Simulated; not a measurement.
## Molecular dynamics of Al3P3H6F6 (part 1 of 2)

System: Al3P3H6F6.
Method: RKS BLYP/def2-SVP.

The geometry comes from this level: PBE-D4/def2-SVP. Figures and captions count atoms from 1; the log counts them from 0 in places.

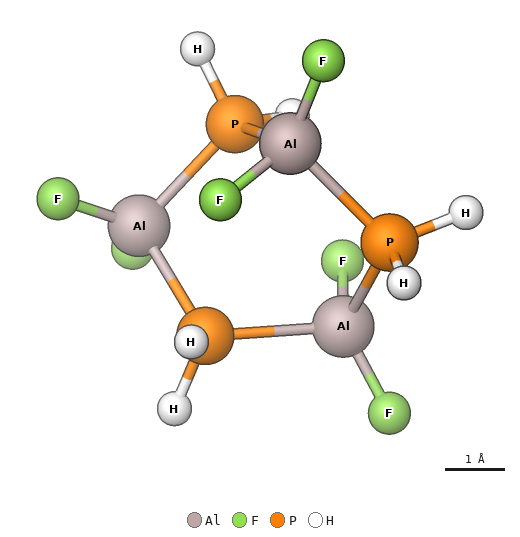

*The starting structure (ball-and-stick view, seen at a tilt). Sticks mark near contacts.*

Bond lengths as drawn: Al–F 1.68 to 1.69 Å, Al–P 2.41 to 2.42 Å and H–P 1.42 to 1.43 Å.

### The input
```yaml
crystal:
  periodic: [false, false, false]
  atoms:
    - {symbol: Al, position_ang: [2.154132, -0.182183, -0.007658]}
    - {symbol: F, position_ang: [3.717386, -0.521894, -0.515466]}
    - {symbol: F, position_ang: [1.849386, 0.822013, 1.319754]}
    - {symbol: P, position_ang: [0.778938, 0.841167, -1.700320]}
    - {symbol: Al, position_ang: [-0.932604, 2.176596, -0.640961]}
    - {symbol: F, position_ang: [-0.166007, 3.594804, -0.168337]}
    - {symbol: F, position_ang: [-2.345379, 2.252289, -1.547645]}
    - {symbol: P, position_ang: [-1.449492, 0.741967, 1.231698]}
    - {symbol: Al, position_ang: [-1.449602, -1.536810, 0.448684]}
    - {symbol: F, position_ang: [-2.523895, -2.548759, 1.248050]}
    - {symbol: F, position_ang: [-1.532665, -1.321176, -1.228874]}
    - {symbol: P, position_ang: [0.878041, -2.114031, 0.663341]}
    - {symbol: H, position_ang: [1.615719, 1.674844, -2.502684]}
    - {symbol: H, position_ang: [0.275467, -0.079758, -2.661508]}
    - {symbol: H, position_ang: [-2.721787, 1.066531, 1.790040]}
    - {symbol: H, position_ang: [-0.580996, 0.933151, 2.343544]}
    - {symbol: H, position_ang: [1.256294, -2.490958, 1.985753]}
    - {symbol: H, position_ang: [1.177052, -3.307793, -0.057413]}
basis:
  gaussian: {orbitals: def2-SVP}
hamiltonian: {xc: {name: BLYP}}
md: {timestep: 2 fs, n_steps: 15, ensemble: nvt_nose_hoover, temperature: 300, initial_velocities: maxwell_boltzmann, seed: 958}
scf: {omitted_lower_state_checks: [starts]}
```

Launch command:
```bash
dft run in.yaml --threads 2 --pin off --events-out ev --progress --plain --max-ram 20480MiB --backend cuda --devices 0, --max-vram 18GiB
```

### What the program printed
```
Functional definition: BLYP
  name "BLYP"
  cite "Becke, Phys. Rev. A 38, 3098 (1988) doi:10.1103/PhysRevA.38.3098"
  cite "Lee, Yang & Parr, Phys. Rev. B 37, 785 (1988) doi:10.1103/PhysRevB.37.785"
  parameter beta = 0.0042
  parameter a = 0.04918
  parameter b = 0.132
  parameter c = 0.2533
  parameter d = 0.349
  exchange = b88_x(beta = beta)
  correlation = lyp_c(a = a, b = b, c = c, d = d)
these checks for a lower state are left out or cut short: starts
2436 factors; their error is unknown
mean field evaluation 1: about -64028.0378 eV, gradient 9.4e1 eV
mean field evaluation 2: about -63945.9573 eV, gradient 2.5e2 eV
mean field evaluation 4: about -64041.7449 eV, gradient 9.6e0 eV
mean field evaluation 8: about -64041.9887 eV, gradient 2.7e-1 eV
mean field evaluation 16: about -64041.8719 eV, gradient 2.8e-4 eV
mean field -64041.87189581 eV, -2353.4953830310 hartree, gradient 4.4e-5 eV, S^2 0.000000; 0 other end points of the search recorded, 0 dependent functions left out
the calculation of the forces begins
reference -64041.87241435 eV, -2353.4954020870 hartree; 72, 72 occupied and 150, 150 virtual orbitals, 2436 factors
md step     0: t =     0.00 fs  T =   300.0 K  F+E_penalty+E_count = -64041.87189581 eV  E_kin = 0.620448 eV  conserved = -64041.25144781 eV  (27 SCF iters)
these checks for a lower state are left out or cut short: starts, cluster_reference, orbital_swaps, neighbouring_geometries, increment
2436 factors; their error is unknown
mean field -64041.80149549 eV, -2353.4927958671 hartree, gradient 7.8e-5 eV, S^2 0.000000; 0 other end points of the search recorded, 0 dependent functions left out
[... from here on the field's lines of each further geometry are left out, up to the last ...]
md step     1: t =     2.00 fs  T =   271.4 K  F+E_penalty+E_count = -64041.80149549 eV  E_kin = 0.561348 eV  conserved = -64041.24015322 eV  (27 SCF iters)
md step     2: t =     4.00 fs  T =   232.3 K  F+E_penalty+E_count = -64041.71519082 eV  E_kin = 0.480395 eV  conserved = -64041.23484612 eV  (25 SCF iters)
md step     3: t =     6.00 fs  T =   216.7 K  F+E_penalty+E_count = -64041.69118361 eV  E_kin = 0.448243 eV  conserved = -64041.24311156 eV  (27 SCF iters)
md step     4: t =     8.00 fs  T =   183.8 K  F+E_penalty+E_count = -64041.62250803 eV  E_kin = 0.380036 eV  conserved = -64041.24284461 eV  (27 SCF iters)
md step     5: t =    10.00 fs  T =   146.8 K  F+E_penalty+E_count = -64041.53164607 eV  E_kin = 0.303536 eV  conserved = -64041.22875304 eV  (27 SCF iters)
md step     6: t =    12.00 fs  T =   167.0 K  F+E_penalty+E_count = -64041.58593803 eV  E_kin = 0.345293 eV  conserved = -64041.24167798 eV  (26 SCF iters)
md step     7: t =    14.00 fs  T =   186.7 K  F+E_penalty+E_count = -64041.63089451 eV  E_kin = 0.386138 eV  conserved = -64041.24635881 eV  (29 SCF iters)
md step     8: t =    16.00 fs  T =   172.7 K  F+E_penalty+E_count = -64041.59019542 eV  E_kin = 0.357069 eV  conserved = -64041.23542300 eV  (29 SCF iters)
md step     9: t =    18.00 fs  T =   178.0 K  F+E_penalty+E_count = -64041.60282786 eV  E_kin = 0.368190 eV  conserved = -64041.23773609 eV  (28 SCF iters)
md step    10: t =    20.00 fs  T =   191.1 K  F+E_penalty+E_count = -64041.63899153 eV  E_kin = 0.395304 eV  conserved = -64041.24775644 eV  (29 SCF iters)
md step    11: t =    22.00 fs  T =   160.0 K  F+E_penalty+E_count = -64041.56666565 eV  E_kin = 0.330868 eV  conserved = -64041.24090149 eV  (29 SCF iters)
md step    12: t =    24.00 fs  T =   128.7 K  F+E_penalty+E_count = -64041.49058038 eV  E_kin = 0.266237 eV  conserved = -64041.23041149 eV  (28 SCF iters)
md step    13: t =    26.00 fs  T =   143.2 K  F+E_penalty+E_count = -64041.53421556 eV  E_kin = 0.296131 eV  conserved = -64041.24519489 eV  (30 SCF iters)
md step    14: t =    28.00 fs  T =   139.2 K  F+E_penalty+E_count = -64041.52113459 eV  E_kin = 0.287936 eV  conserved = -64041.24151843 eV  (29 SCF iters)
the calculation of the forces begins
reference -64041.48234835 eV, -2353.4810674261 hartree; 72, 72 occupied and 150, 150 virtual orbitals, 2436 factors
these checks for a lower state are left out or cut short: starts
2436 factors; their error is unknown
mean field -64041.48182699 eV, -2353.4810482664 hartree, gradient 2.3e-5 eV, S^2 0.000000; 0 other end points of the search recorded, 0 dependent functions left out
the calculation of the forces begins
reference -64041.48234835 eV, -2353.4810674261 hartree; 72, 72 occupied and 150, 150 virtual orbitals, 2436 factors
md step    15: t =    30.00 fs  T =   125.3 K  F+E_penalty+E_count = -64041.48182699 eV  E_kin = 0.259184 eV  conserved = -64041.23221790 eV  (13 SCF iters)
```

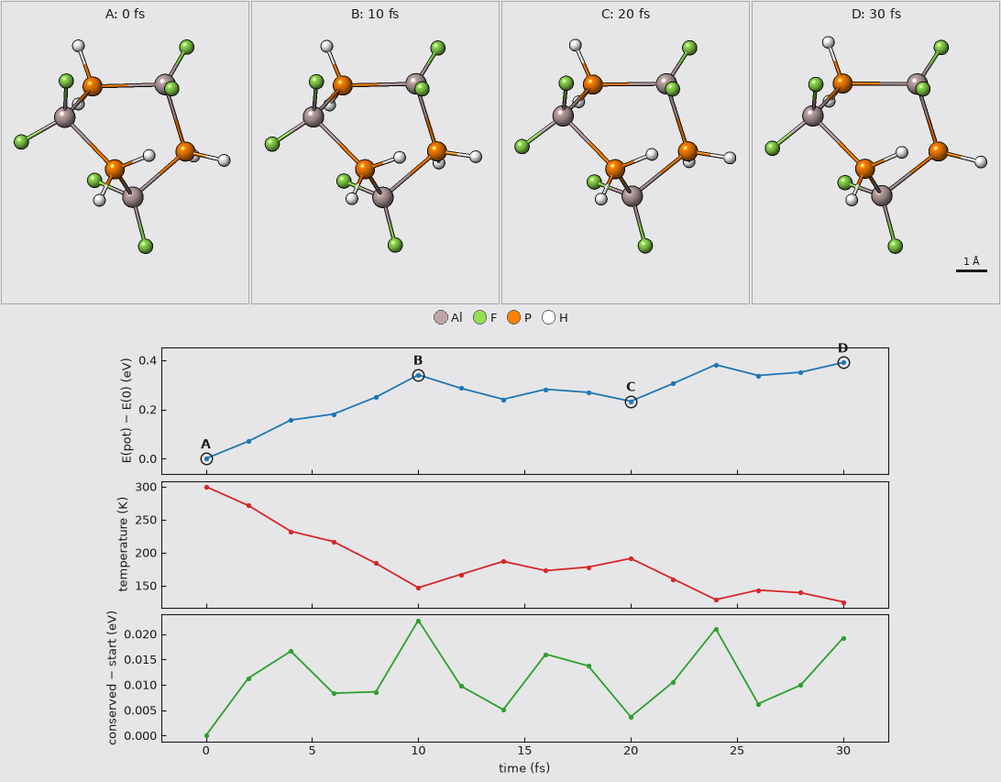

*Frames of the molecular dynamics (ball-and-stick, seen at a tilt) above the curves, on which the letters mark them.*

The trajectory kept here has 16 frames over 30 fs. The temperature starts at 300 K, ranges from 125 to 300 K and averages 155 K over the second half. The potential energy ends 0.390 eV above its first value. The conserved quantity stays within 0.023 eV. After an unweighted best fit of the last frame on the first, the root-mean-square displacement is 0.14 Å, and H17 has moved furthest (0.31 Å).

```
Total energy: -64041.48234835 eV, -2353.4810674261 hartree
Atom 0 at     2.196858    -0.199643     0.019303 Å, force     0.711171    -0.583406    -0.028304 eV/Å
Atom 1 at     3.788521    -0.622661    -0.454841 Å, force    -0.775642     0.405934     0.167164 eV/Å
Atom 2 at     1.854582     0.808787     1.336629 Å, force     0.128105     0.095257    -0.077016 eV/Å
Atom 3 at     0.856190     0.881809    -1.760311 Å, force     0.331643     0.231571    -0.293698 eV/Å
Atom 4 at    -0.929144     2.201216    -0.754128 Å, force    -1.651112    -0.919545     0.110605 eV/Å
Atom 5 at    -0.279638     3.585642    -0.134988 Å, force     0.462259     0.898405     0.032633 eV/Å
Atom 6 at    -2.513052     2.186931    -1.441319 Å, force     1.187609     0.053475     0.140157 eV/Å
Atom 7 at    -1.456903     0.813718     1.266387 Å, force     0.917295     0.194195     0.278750 eV/Å
Atom 8 at    -1.458066    -1.418043     0.450067 Å, force    -0.587177    -1.752181     1.521083 eV/Å
Atom 9 at    -2.531450    -2.561686     1.185673 Å, force     0.711344     0.879260    -0.328649 eV/Å
Atom 10 at    -1.601587    -1.337158    -1.201932 Å, force     0.116865     0.281903    -1.019745 eV/Å
Atom 11 at     0.932675    -2.196977     0.661979 Å, force    -0.168602     0.437251     0.931325 eV/Å
Atom 12 at     1.721731     1.667807    -2.626996 Å, force    -0.314850    -0.209611     0.397138 eV/Å
Atom 13 at     0.361574    -0.051815    -2.709696 Å, force    -0.064931    -0.069421    -0.003805 eV/Å
Atom 14 at    -2.700936     1.123100     1.884057 Å, force     0.027615     0.032163     0.052715 eV/Å
Atom 15 at    -0.454144     0.936423     2.338411 Å, force    -0.772586    -0.032719    -0.597575 eV/Å
Atom 16 at     1.380768    -2.832968     1.926978 Å, force    -0.316472     0.571066    -0.902911 eV/Å
Atom 17 at     1.182799    -3.224191    -0.250602 Å, force     0.057465    -0.513598    -0.379866 eV/Å
Dipole moment:     0.418675    -0.221210    -0.010538 e Å
Checks for a lower state left out: starts
```

### Trajectory as extended XYZ (Å, eV, eV/Å), 12 of the 16 frames kept, from step=0 to step=15
```
18
Properties=species:S:1:pos:R:3:forces:R:3 step=0 time_fs=0.0 energy=-64041.87190 temperature=300.0
Al    2.1541   -0.1822   -0.0077    0.1325  -0.0213  -0.0269
F     3.7174   -0.5219   -0.5155    0.0793  -0.0007  -0.0007
F     1.8494    0.8220    1.3198    0.0432   0.0560   0.0767
P     0.7789    0.8412   -1.7003    0.0779   0.0649  -0.2702
Al   -0.9326    2.1766   -0.6410   -0.0378   0.0900  -0.0401
F    -0.1660    3.5948   -0.1683    0.0119   0.0783   0.0091
F    -2.3454    2.2523   -1.5476   -0.0504   0.0294  -0.0330
P    -1.4495    0.7420    1.2317   -0.1438   0.1004   0.2188
Al   -1.4496   -1.5368    0.4487   -0.1005  -0.0889   0.0440
F    -2.5239   -2.5488    1.2481   -0.0467  -0.0449   0.0160
F    -1.5327   -1.3212   -1.2289   -0.0501  -0.0360  -0.0732
P     0.8780   -2.1140    0.6633    0.0945  -0.2353   0.0780
H     1.6157    1.6748   -2.5027   -0.0105  -0.0189  -0.0047
H     0.2755   -0.0798   -2.6615    0.0286   0.0325   0.0092
H    -2.7218    1.0665    1.7900    0.0123  -0.0068   0.0133
H    -0.5810    0.9332    2.3435   -0.0430   0.0121  -0.0099
H     1.2563   -2.4910    1.9858    0.0006  -0.0176  -0.0131
H     1.1771   -3.3078   -0.0574    0.0019   0.0070   0.0067
18
Properties=species:S:1:pos:R:3:forces:R:3 step=1 time_fs=2.0 energy=-64041.80149 temperature=271.4
Al    2.1622   -0.1824   -0.0073   -0.2354   0.0501   0.1131
F     3.7132   -0.5283   -0.5088    0.4072  -0.0512  -0.1079
F     1.8482    0.8216    1.3210    0.0774  -0.0064   0.0166
P     0.7841    0.8426   -1.7031    0.2804   0.3662  -0.3199
Al   -0.9368    2.1742   -0.6582    0.4496   0.3392   0.4163
F    -0.1704    3.6000   -0.1611   -0.1476  -0.2146  -0.1360
F    -2.3523    2.2470   -1.5353   -0.3594   0.0479  -0.2637
P    -1.4502    0.7440    1.2321    0.2827   0.2510   0.8474
Al   -1.4552   -1.5306    0.4579    0.2735   0.2345  -0.5064
F    -2.5165   -2.5421    1.2378   -0.3869  -0.3702   0.2683
F    -1.5394   -1.3219   -1.2366    0.0111  -0.0679   0.3019
P     0.8847   -2.1208    0.6629    0.1011   0.1022   1.0765
H     1.6188    1.7135   -2.5057   -0.2468  -0.3284   0.1572
H     0.2681   -0.0885   -2.6423    0.0482   0.0251  -0.1098
H    -2.7050    1.0846    1.8200   -0.0282  -0.0283  -0.0486
H    -0.5656    0.9222    2.3840   -0.4322  -0.0749  -0.6418
H     1.3083   -2.5101    2.0200   -0.2825   0.1660  -0.8322
H     1.1037   -3.2998   -0.0632    0.1877  -0.4403  -0.2312
18
Properties=species:S:1:pos:R:3:forces:R:3 step=3 time_fs=6.0 energy=-64041.69118 temperature=216.7
Al    2.1768   -0.1826   -0.0059   -0.8821   0.1539   0.3109
F     3.7078   -0.5414   -0.4962    0.9696  -0.1385  -0.2865
F     1.8464    0.8205    1.3234    0.1242  -0.1046  -0.0670
P     0.7955    0.8470   -1.7099    0.0785   0.2718  -0.0429
Al   -0.9427    2.1712   -0.6902    1.1702   0.6648   1.1510
F    -0.1802    3.6085   -0.1477   -0.3715  -0.6427  -0.3820
F    -2.3689    2.2368   -1.5126   -0.8388   0.0781  -0.6057
P    -1.4504    0.7490    1.2362    0.0605   0.3222   0.6719
Al   -1.4647   -1.5168    0.4733    0.9113   0.7735  -1.3936
F    -2.5047   -2.5318    1.2194   -0.9654  -0.9435   0.6930
F    -1.5528   -1.3237   -1.2497    0.1111  -0.0973   0.8675
P     0.8983   -2.1339    0.6662   -0.1385  -0.0499   0.4477
H     1.5950    1.7489   -2.4941   -0.1125  -0.3014  -0.0433
H     0.2599   -0.1027   -2.6193    0.1022   0.0771  -0.1941
H    -2.6759    1.1167    1.8719   -0.0792  -0.0695  -0.1670
H    -0.5855    0.8914    2.3851   -0.1267  -0.0176  -0.4539
H     1.3755   -2.5288    1.9856   -0.2890   0.0209  -0.5805
H     0.9812   -3.3342   -0.1004    0.2762   0.0028   0.0746
```

Run time: the run behind this (18 atoms in its input) took 21 s on one NVIDIA H100 GPU, with 2 threads of AMD EPYC 7R13. The host and GPU were shared with other jobs. The program was a development build.
